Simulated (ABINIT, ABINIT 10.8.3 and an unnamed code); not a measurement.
## Do two plane-wave codes agree on WS2 (Tungstenite)?

Aim: repeat a many-body step on WS2 (Tungstenite) in a second program.

Program: ABINIT 10.8.3 and the unnamed code. Level of theory: PBE and many-body steps on it, plane waves. Results are calculated unless marked as measured.

### 1. The structure

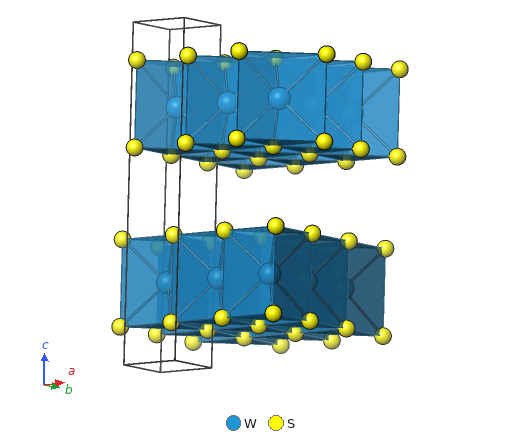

The starting structure, seen slightly off an axis (tungsten blue, sulfur yellow). 3×3×1 cells are drawn. Some periodic images of atoms are drawn too.

The cell and positions come from the Crystallography Open Database and are kept as given unless a step says otherwise. Spin-orbit coupling is left out unless a step names it.

### 2. Empty states on the mesh, 6×6×1 mesh, 715 bands

This step: ABINIT 10.8.3; DFT, PBE, plane waves, norm-conserving pseudopotentials.

The sums over transitions need many empty states on a uniform mesh; this step solves for them.

Contents of run.abi:

```
acell 3*1.0 Angstrom
rprim 
  3.153199999992 0.000000000002 0.000000000000
  -1.576599999998 2.730751303206 0.000000000000
  0.000000000000 0.000000000000 12.323000000000
ntypat 2
znucl 74 16
natom 6
typat 1 1 2 2 2 2
xred 
  0.333333333333 0.666666666667 0.250000000000
  0.666666666667 0.333333333333 0.750000000000
  0.333333333333 0.666666666667 0.622500000000
  0.666666666667 0.333333333333 0.122500000000
  0.333333333333 0.666666666667 0.877500000000
  0.666666666667 0.333333333333 0.377500000000
pp_dirpath "pseudos"
pseudos "W.upf, S.upf"
ecut 31
ngkpt 6 6 1
nshiftk 1
shiftk 0 0 0
kptopt 1
chksymbreak 0
irdden 1
istwfk *1
nband 715
prtvol 0
optdriver 6
gwr_task "HDIAGO"
paral_kgb 0
occopt 1
indata_prefix "in"
outdata_prefix "out"
tmpdata_prefix "tmp"
```

Command:

```
$ OMP_NUM_THREADS=1 mpirun -n 8 abinit run.abi > log
```

What it wrote:

```text
.Version 10.8.3 of ABINIT. v10.8.2 released Aug 2026.

 Symmetries : space group P6_3/m m c (#194); Bravais hP (primitive hexag.)
[... echo of the input left out ...]
== DATASET  1 ==================================================================
-   mpi_nproc: 8, omp_nthreads: 1 (-1 if OMP is not activated)

--- !DatasetInfo
iteration_state: {dtset: 1, }
dimensions: {natom: 6, nkpt: 7, mband: 715, nsppol: 1, nspinor: 1, nspden: 1, mpw: 5929, }
cutoff_energies: {ecut:  31.0, pawecutdg:  -1.0, }
[...]
Indirect band gap semiconductor
 Fundamental gap:     0.981 (eV)
   VBM:     9.509 (eV) at k: [ 0.0000E+00,  0.0000E+00,  0.0000E+00]
   CBM:    10.490 (eV) at k: [ 1.6667E-01,  1.6667E-01,  0.0000E+00]
 Direct gap:         1.837 (eV) at k: [ 3.3333E-01,  3.3333E-01,  0.0000E+00]

== END DATASET(S) ==============================================================
================================================================================

 -outvars: echo values of variables after computation  --------
           etotal      0.0000000000E+00
            nband         715
             nkpt           7
          spgroup         194
 [... the other variables as echoed above ...]

 Calculation completed.
```

It took 2.3 min on 8 MPI ranks of Arm Neoverse V2, shared host; peak memory 15 GiB.

This step gave:

```yaml
gap: 0.9806 eV
k_of_the_valence_top: 0, 0, 0
k_of_the_conduction_bottom: 0.1667, 0.1667, 0
least_direct_gap: 1.837 eV
k_points_computed: 7
lowest_point_of_the_top_converged_band_above_the_valence_top: 182.8238 eV
```

On this mesh the gap is 0.981 eV.

The density comes from a self-consistent run that is not shown.

### 3. Screening, 6×6×1 mesh, 303 bands, screening to 176.9 eV

The RPA dielectric matrix is built and inverted for each q.

This step: RPA screening on PBE, plane waves, norm-conserving pseudopotentials.

Edit run.abi of step 2 so:

```diff
@@ -24,10 +24,11 @@
 chksymbreak 0
-irdden 1
 istwfk *1
-nband 715
-prtvol 0
-optdriver 6
-gwr_task "HDIAGO"
-paral_kgb 0
 occopt 1
+irdwfk 1
+optdriver 3
+nband 303
+ecuteps 6.5
+inclvkb 2
+awtr 1
+symchi 1
 indata_prefix "in"
```

What it wrote:

```text
.Version 10.8.3 of ABINIT. v10.8.2 released Aug 2026.

 Symmetries : space group P6_3/m m c (#194); Bravais hP (primitive hexag.)
[... echo of the input left out ...]
== DATASET  1 ==================================================================
-   mpi_nproc: 8, omp_nthreads: 1 (-1 if OMP is not activated)

--- !DatasetInfo
iteration_state: {dtset: 1, }
dimensions: {natom: 6, nkpt: 7, mband: 303, nsppol: 1, nspinor: 1, nspden: 1, mpw: 5929, }
cutoff_energies: {ecut:  31.0, pawecutdg:  -1.0, }
electrons: {nelect:   5.20000000E+01, charge:   0.00000000E+00, occopt:   1.00000000E+00, tsmear:   1.00000000E-02, }

 SCREENING: Calculation of the susceptibility and dielectric matrices

 Based on a program developped by R.W. Godby, V. Olevano, G. Onida, and L. Reining.
 Incorporated in ABINIT by V. Olevano, G.-M. Rignanese, and M. Torrent.
.Using double precision arithmetic ; gwpc =  8

[... cell and pseudopotentials left out ...]
--------------------------------------------------------------------------------

 ==== K-mesh for the wavefunctions ====
 Number of points in the irreducible wedge :     7
[... list of points left out ...]
 Together with 24 symmetry operations and time-reversal symmetry
 yields    36 points in the full Brillouin Zone.

 ==== Q-mesh for the screening function ====
 Number of points in the irreducible wedge :     7
[... list of points left out ...]
 Together with 24 symmetry operations and time-reversal symmetry
 yields    36 points in the full Brillouin Zone.

 setmesh: FFT mesh size selected  =    20x   20x   90
          total number of points  =        36000

 vcoul_init : cutoff-mode = AUXILIARY_FUNCTION
 q-points for optical limit:   1
     1)      0.000010    0.000020    0.000030

- screening: taking advantage of time-reversal symmetry
- Maximum band index for partially occupied states nbvw = 26
- Remaining bands to be divided among processors   nbcw = 277
- Number of bands treated by each node ~34

 Number of electrons calculated from density =   52.0000; Expected =   52.0000
 average of density, n =  0.072620
 r_s =    1.4869
 omega_plasma =   25.9946 [eV]

 calculating chi0 at frequencies [eV] :
  1    0.000000E+00    0.000000E+00
  2    0.000000E+00    2.599465E+01

--------------------------------------------------------------------------------
  q-point number  1        q = ( 0.000000, 0.000000, 0.000000) [r.l.u.]
--------------------------------------------------------------------------------
[... chi0 elements left out ...]
 For q-point:  0.000010 0.000020 0.000030
  dielectric constant =  13.5116
  dielectric constant without local fields =  15.0823

  Average fulfillment of the sum rule on Im[epsilon] for q-point    1 :     91.01  [%]
[... wings left out ...]
  q-point number  2        q = ( 0.166667, 0.000000, 0.000000) [r.l.u.]
--------------------------------------------------------------------------------
[... chi0 elements left out ...]
  Average fulfillment of the sum rule on Im[epsilon] for q-point    2 :     92.49  [%]

 [... 5 further q-points ...]
```

Run time: 3 min. Hardware: 8 MPI ranks; peak memory 3.4 GiB; 24 min of CPU time.

Numbers from this step:

```
ε∞ with local fields, on this mesh, along the program's q direction : 13.51
the same without local fields                                       : 15.08
plasma frequency                                                    : 25.99 eV
plane waves in the screening matrix                                 : 573
```

Local fields lower ε∞ by 10 %. On a Γ-centred mesh this coarse the value itself is usually too large, while a short band sum pulls it down.

### 4. ABINIT, norm-conserving, Godby-Needs plasmon pole

The self-energy is evaluated for the states that the input lists, and the levels follow from it, in one-shot runs by the linearised quasiparticle equation.

This step: G0W0 on PBE, plane waves, norm-conserving pseudopotentials.

Edit run.abi of step 3 so:

```diff
@@ -27,8 +27,19 @@
 irdwfk 1
-optdriver 3
+optdriver 4
 nband 303
+gwcalctyp 0
+ecutsigx 31
+symsigma 1
+nkptgw 3
+kptgw 
+  0.0000000000 0.0000000000 0.0000000000
+  0.1666666667 0.1666666667 0.0000000000
+  0.3333333333 0.3333333333 0.0000000000
+bdgw 
+  25 28
+  25 28
+  25 28
 ecuteps 6.5
-inclvkb 2
-awtr 1
-symchi 1
+irdscr 1
+ppmodel 1
 indata_prefix "in"
```

What it wrote:

```text
.Version 10.8.3 of ABINIT. v10.8.2 released Aug 2026.

 Symmetries : space group P6_3/m m c (#194); Bravais hP (primitive hexag.)
[... echo of the input left out ...]
== DATASET  1 ==================================================================
-   mpi_nproc: 8, omp_nthreads: 1 (-1 if OMP is not activated)

--- !DatasetInfo
iteration_state: {dtset: 1, }
dimensions: {natom: 6, nkpt: 7, mband: 303, nsppol: 1, nspinor: 1, nspden: 1, mpw: 5929, }
cutoff_energies: {ecut:  31.0, pawecutdg:  -1.0, }
electrons: {nelect:   5.20000000E+01, charge:   0.00000000E+00, occopt:   1.00000000E+00, tsmear:   1.00000000E-02, }

 SIGMA: Calculation of the GW corrections

 Based on a program developped by R.W. Godby, V. Olevano, G. Onida, and L. Reining.
 Incorporated in ABINIT by V. Olevano, G.-M. Rignanese, and M. Torrent.
.Using double precision arithmetic ; gwpc =  8

[... cell and pseudopotentials left out ...]
--------------------------------------------------------------------------------

 ==== K-mesh for the wavefunctions ====
 Number of points in the irreducible wedge :     7
[... list of points left out ...]
 Together with 24 symmetry operations and time-reversal symmetry
 yields    36 points in the full Brillouin Zone.

 ==== Q-mesh for screening function ====
 Number of points in the irreducible wedge :     7
[... list of points left out ...]
 Together with 24 symmetry operations and time-reversal symmetry
 yields    36 points in the full Brillouin Zone.

 vcoul_init : cutoff-mode = AUXILIARY_FUNCTION
 q-points for optical limit:   1
     1)      0.000010    0.000020    0.000030
 setmesh: FFT mesh size selected  =    25x   25x  120
          total number of points  =        75000

 Number of electrons calculated from density =   52.0000; Expected =   52.0000
 average of density, n =  0.072620
 r_s =    1.4869
 omega_plasma =   25.9946 [eV]

 === KS Band Gaps ===
  >>>> For spin  1
   Minimum direct gap =   1.8369 [eV], located at k-point      :   0.3333  0.3333  0.0000
   Fundamental gap    =   0.9806 [eV], Top of valence bands at :   0.0000  0.0000  0.0000
                                       Bottom of conduction at :   0.1667  0.1667  0.0000
 SIGMA fundamental parameters:
 PLASMON POLE MODEL  1
 number of plane-waves for SigmaX                 5885
 number of plane-waves for SigmaC and W            573
 number of plane-waves for wavefunctions          5885
 number of bands                                   303
 number of independent spin polarizations            1
 number of spinorial components                      1
 number of k-points in IBZ                           7
 number of q-points in IBZ                           7
 number of symmetry operations                      24
 number of k-points in BZ                           36
 number of q-points in BZ                           36
 number of frequencies for dSigma/dE                 9
 frequency step for dSigma/dE [eV]                0.25
 number of omega for Sigma on real axis              0
 max omega for Sigma on real axis  [eV]           0.00
 zcut for avoiding poles [eV]                     0.10

 EPSILON^-1 parameters (SCR file):
 dimension of the eps^-1 matrix on file            573
 dimension of the eps^-1 matrix used               573
 number of plane-waves for wavefunctions          5885
 number of bands                                   303
 number of q-points in IBZ                           7
 number of frequencies                               2
 number of real frequencies                          1
 number of imag frequencies                          1

 matrix elements of self-energy operator (all in [eV])

 Perturbative Calculation

--- !SelfEnergy_ee
iteration_state: {dtset: 1, }
kpoint     : [   0.000,    0.000,    0.000, ]
spin       : 1
KS_gap     :    2.311
QP_gap     :    2.761
Delta_QP_KS:    0.450
data: !SigmaeeData |
     Band     E0 <VxcDFT>   SigX SigC(E0)      Z dSigC/dE  Sig(E)    E-E0       E
       25   8.288 -14.458 -15.573   0.949   0.787  -0.271 -14.589  -0.131   8.157
       26   9.509 -15.590 -16.105   0.435   0.784  -0.276 -15.652  -0.063   9.446
       27  11.820 -15.225 -10.553  -4.180   0.787  -0.271 -14.838   0.387  12.207
       28  11.820 -15.225 -10.553  -4.180   0.787  -0.271 -14.838   0.387  12.207

--- !SelfEnergy_ee
iteration_state: {dtset: 1, }
kpoint     : [   0.167,    0.167,    0.000, ]
spin       : 1
KS_gap     :    2.486
QP_gap     :    2.854
Delta_QP_KS:    0.368
data: !SigmaeeData |
     Band     E0 <VxcDFT>   SigX SigC(E0)      Z dSigC/dE  Sig(E)    E-E0       E
       25   7.976 -15.191 -16.569   1.225   0.783  -0.278 -15.311  -0.120   7.856
       26   8.004 -15.258 -16.559   1.189   0.783  -0.278 -15.346  -0.088   7.916
[...]
--- !SelfEnergy_ee
iteration_state: {dtset: 1, }
kpoint     : [   0.333,    0.333,    0.000, ]
spin       : 1
KS_gap     :    1.837
QP_gap     :    2.395
Delta_QP_KS:    0.558
data: !SigmaeeData |
     Band     E0 <VxcDFT>   SigX SigC(E0)      Z dSigC/dE  Sig(E)    E-E0       E
[...]
26   8.977 -15.421 -15.957   0.483   0.787  -0.271 -15.463  -0.042   8.935
       27  10.814 -16.363 -11.961  -3.747   0.787  -0.271 -15.847   0.516  11.330
       28  10.814 -16.363 -11.961  -3.747   0.787  -0.271 -15.847   0.516  11.330

== END DATASET(S) ==============================================================
================================================================================

 -outvars: echo values of variables after computation  --------
           etotal      0.0000000000E+00
            nband         303
             nkpt           7
          spgroup         194
 [... the other variables as echoed above ...]

 Calculation completed.
```

Run time: 77 s. Hardware: 8 MPI ranks; peak memory 3.3 GiB.

This step gave:

| Item | Value |
| --- | --- |
| G0W0 gap on the points computed | 1.324 eV |
| starting gap on the mesh | 0.9806 eV |
| k of the valence top | 0, 0, 0 |
| k of the conduction bottom | 0.1667, 0.1667, 0 |
| Z at the valence top | 0.784 |
| Z at the conduction bottom | 0.793 |
| least direct G0W0 gap on the computed points | 2.395 eV |

The gap on the mesh goes from 0.98 eV to 1.32 eV, a correction of +0.34 eV.

(Part 1 of 2 ends here.)

[Paths, hosts, dates, memory and timing lines, banners, echoed tables and standing remarks are left out of the program output.]

[Logs are printed without paths, hosts, clocks, repeated set-up lines and the standing remarks that a program may print on its own settings, such as how far it seeks lower states.]

[Runs of the session that timed out or met a known fault of the program may be left out.]

[Hosts, paths, dates, database ids (printed as entryN), source tags and the programs' standing remarks are cut or masked in the printed files.]

[G0W0 gaps are taken among the corrected bands and points alone; a level outside them can change the order at an edge.]

[Where the unnamed code stands beside ABINIT at settings called matched, ABINIT's density can come from a denser mesh and the files from another edition; pairs whose starting gaps differed by over 0.03 eV were left out, so agreement reads better than it is.]
